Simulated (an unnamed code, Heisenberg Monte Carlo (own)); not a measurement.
# GdB2Rh3: checking a spin model with pencil and paper

Given the computed couplings of GdB2Rh3, work out by hand what they imply, and check the program's own numbers.

Method: PBEsol with U = 6 eV on Gd f; plane-wave spin-polarised DFT, collinear, default PAW files, exchange couplings from one run's states, in the unnamed code.

In doubt: couplings from runs with rigid moments are approximate, which bears on exchange couplings and what follows from them.

## Step 1: The structure

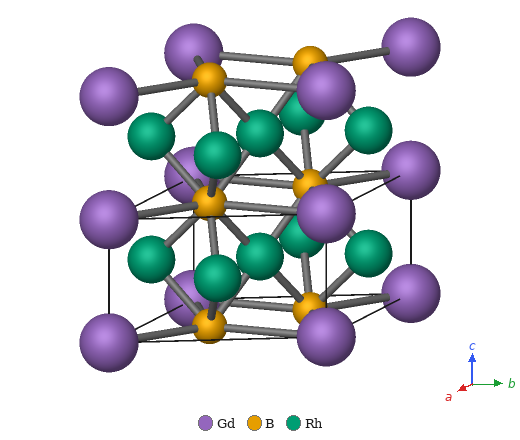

The cell as given, slightly off an axis (gadolinium purple, boron orange, rhodium teal). 1×1×2 cells are drawn. Some periodic images of atoms are drawn too.

## Step 2: Given

Contents of input.yaml:

```yaml
crystal:
  lattice:
    - [5.403, 0.0, 0.0]
    - [-2.7015, 4.6791352566, 0.0]
    - [0.0, 0.0, 3.112]
  atoms:
    - { symbol: Gd, position: [0.0, 0.0, 0.0], spin: 7.1 }
    - { symbol: B, position: [0.3333333333, 0.6666666667, 0.0] }
    - { symbol: B, position: [0.6666666667, 0.3333333333, 0.0] }
    - { symbol: Rh, position: [0.5, 0.0, 0.5] }
    - { symbol: Rh, position: [0.5, 0.5, 0.5] }
    - { symbol: Rh, position: [0.0, 0.5, 0.5] }
magnetization:
  spin_polarized: true
kpoints:
  mp_grid: { grid: [10, 10, 14] }
  band_path:
    path:
      - [0.0, 0.0, 0.0]
      - [0.5, 0.0, 0.0]
      - [0.3333333333, 0.3333333333, 0.0]
      - [0.0, 0.0, 0.0]
      - [0.0, 0.0, 0.5]
      - [0.5, 0.0, 0.5]
      - [0.3333333333, 0.3333333333, 0.5]
    npoints: 11
hamiltonian:
  xc: pbesol
  hubbard:
    sites: [{ species: Gd, l: f, u_eff: 6.0 }]
    projectors: ortho-atomic
scf:
  occupations: { method: fermi_dirac, width: 0.15 }
  lower_state_search: "off"
output:
  write_bands: true
  eigenstates:
    nscf_kmesh: { grid: [10, 10, 16] }
    top_band: c114
    exchange_couplings: { magnetic: [{ species: Gd }] }
checkpoint:
  read: ground.run
```

The run is started by

```sh
$ dft run input.yaml --threads 8 --pin off --max-ram 15360MiB --backend cpu --events-out ev --progress --plain --runs-dir out
```

Numbers of over 12 decimals in the logs are rounded to 6 here.

The log of the run:

```text
[...]
k-point 1 ↑: bands = [... 34 lower, 17.1370, 17.1370, 17.5136, 17.5136, 17.8965, 18.3693, 18.3693, 19.2589, ... 9 higher]
  k-point 2 ↑: bands = [... 34 lower, 17.1995, 17.1995, 17.3319, 17.3319, 17.7798, 18.7718, 18.7718, 19.3713, ... 9 higher]
  k-point 111 ↓: bands = [... 34 lower, 18.3979, 19.0130, 21.0225, 21.9244, 22.1490, 22.1976, 22.3201, 22.4218, ... 9 higher]
Occupation matrices written to <dir>
[key lines of the parts left out:]
SCF converged after 2 iterations
Magnetization: 7.1753 μB (41.0877 up, 33.9123 down)
Free energy (F): -28553.821791 eV
Fermi energy:    18.829392 eV
```

Run time: 13 min. Hardware: 8 threads of Intel Xeon at 2.70GHz, shared host; peak memory 6.5 GiB; 1.7 h of CPU time.

This run about the ferromagnetic state, at constrained moments, gave the couplings below. The convention is E = −Σ J_ij e_i·e_j over ordered pairs of unit vectors, so every pair counts twice and J > 0 favours parallel moments. The Gd atoms that carry the moments see the same couplings, so one of them stands for all; s is +1 for neighbours whose moment is parallel in this state and −1 for opposed ones.

| distance (Å) | neighbours z | s | J (meV) |
| --- | --- | --- | --- |
| 3.11 | 2 | +1 | 4.28 |
| 5.40 | 6 | +1 | 0.273 |
| 6.22 | 2 | +1 | 1.03 |
| 6.24 | 12 | +1 | 0.19 |
| 8.24 | 12 | +1 | -0.00047 |
| 9.34 | 2 | +1 | 0.276 |

Shells beyond 9.34 Å are left out: from this cut on the running sum stays, over the next shells, within 2.5 % of the sum out to 10.8 Å, so closeness to the program's value is partly built in; the exercise shows the formula.

## Step 3: Mean-field temperature

In mean field each spin sees h = 2 J₀ m along its own direction, with J₀ = Σ z s J (the 2 comes from counting each pair twice). For classical unit spins m = coth x − 1/x with x = h/k_BT, which is x/3 for small x, so order sets in at k_BT = 2 J₀/3.

| distance (Å) | z × s × J | term (meV) | running J₀ (meV) | 2 J₀/3k_B (K) |
| --- | --- | --- | --- | --- |
| 3.11 | 2 × (+1) × (4.28) | 8.56 | 8.56 | 66.2 |
| 5.40 | 6 × (+1) × (0.273) | 1.64 | 10.2 | 78.9 |
| 6.22 | 2 × (+1) × (1.03) | 2.06 | 12.3 | 94.8 |
| 6.24 | 12 × (+1) × (0.19) | 2.28 | 14.5 | 112 |
| 8.24 | 12 × (+1) × (-0.00047) | -0.00564 | 14.5 | 112 |
| 9.34 | 2 × (+1) × (0.276) | 0.552 | 15.1 | 117 |

With k_B = 0.08617 meV/K: T = 2 × 15.08 / (3 × 0.08617) = 117 K. The program, summing all shells, gives 120 K.

## Step 4: Spin waves

A small precession e_i ∝ exp(iq·R_i) about the ferromagnet obeys ħω(q) = (2g/μ)[J(0) − J(q)], without damping, with g = 2, μ = 7.176 the moment in Bohr magnetons that a rotation carries, and J(q) = Σ J cos(q·R). At the point A, q = (0.000, 0.000, 0.500) in fractions of the reciprocal vectors:

| distance (Å) | z | Σ cos(q·R) | (z − Σ cos) × J (meV) |
| --- | --- | --- | --- |
| 3.11 | 2 | -2.00 | 17.1 |
| 5.40 | 6 | 6.00 | 0 |
| 6.22 | 2 | 2.00 | 0 |
| 6.24 | 12 | -12.00 | 4.56 |
| 8.24 | 12 | 12.00 | 0 |
| 9.34 | 2 | -2.00 | 1.10 |

The sum is 22.8 meV, so ħω = 4 × 22.78 / 7.176 = 12.7 meV. The program's branch has 12.9 meV there.

## Step 5: Long waves

For small q, 1 − cos(q·R) ≈ (q·R)²/2, and the mean over directions gives q²R²/6. So ħω = D q² with D = (4/μ) Σ z J R²/6 = 32.2 meV Å² from the listed shells; the program's fit gives 37.1 meV Å². The weight R² lets far shells count more here than in J₀, so the short table is less accurate for D.

## Step 6: A check against total energies

The energy of a collinear order is −Σ z s J a spin, with the signs s of that order. Summed by program over every pair out to 10.8 Å, against the free energies of self-consistent runs at a smearing of 0.15 eV (meV a magnetic atom, above «ferro +»; q in fractions of the reciprocal vectors of the smallest cell):

| typed order | from the couplings | self-consistent | largest moment (μB) |
| --- | --- | --- | --- |
| antiferro q=(0,1/2,0) +− | 5.51 | 5.28 | 7.12 |
| antiferro q=(0,1/2,1/2) +− | 22.1 | 23.2 | 7.06 |
| antiferro q=(0,0,1/2) +− | 23.0 | 23.6 | 7.06 |

## Step 7: Results

```json
{
  "J₀ from the table": "15.1 meV",
  "mean-field temperature by hand": "117 K",
  "mean-field temperature of the program": "120 K",
  "magnon at A, by hand and by the program": "12.7 and 12.9 meV",
  "spin-wave stiffness, by hand and by the program": "32.2 and 37.1 meV Å²"
}
```

In words: The table gives J₀ = 15.1 meV and a mean-field temperature of 117 K, 2.8 % from the program's value. Summed by distance, the neighbours at 3.11 Å support the order most, with 8.56 meV. The couplings miss the energies of the other orders by up to 5 %; leaving out the last 1 Å of pairs moves the sums by up to 0.258 meV. Fluctuations lower the estimate: 77.9 K by Tyablikov, 74.4 K by Monte Carlo (own code), smoothed heat-capacity peak and 81.0 K by its susceptibility peak, against 120 K in mean field.

**Limits.** In sibling runs with other settings (the kind of rotation, the Hubbard U, the functional and Hund's J; 1 of 6 at rigid moments) the mean-field temperature, where this order stays the lowest by its couplings, runs from 67.5 to 155 K. This exercise is set only for crystals whose listed pairs give the program's mean-field value within 4 %, so that agreement is no test of the method. Temperatures are for classical spins of fixed length. Couplings of f moments are uncertain: rigid ones can be several times the constrained ones, and both can miss. The cell is a database entry; whether it is the phase that this substance takes at low temperature was not checked, so the results belong to this structure alone. The program's own search for lower states was off in the run that this rests on. The 4f shell is half filled, so it carries no orbital moment to first order.

[Logs and program files are shortened in this print: banners, set-up blocks, solver, clock and traceback lines can be left out without a mark of their own.]

[Logs are printed without paths, hosts, clocks, repeated set-up lines and the standing remarks that a program may print on its own settings, such as how far it seeks lower states.]

[Hosts, paths, dates, database ids (printed as entryN), source tags and the programs' standing remarks are cut or masked in the printed files.]

[Where a cell is said to come from a database of computed structures, the database is the Materials Project.]
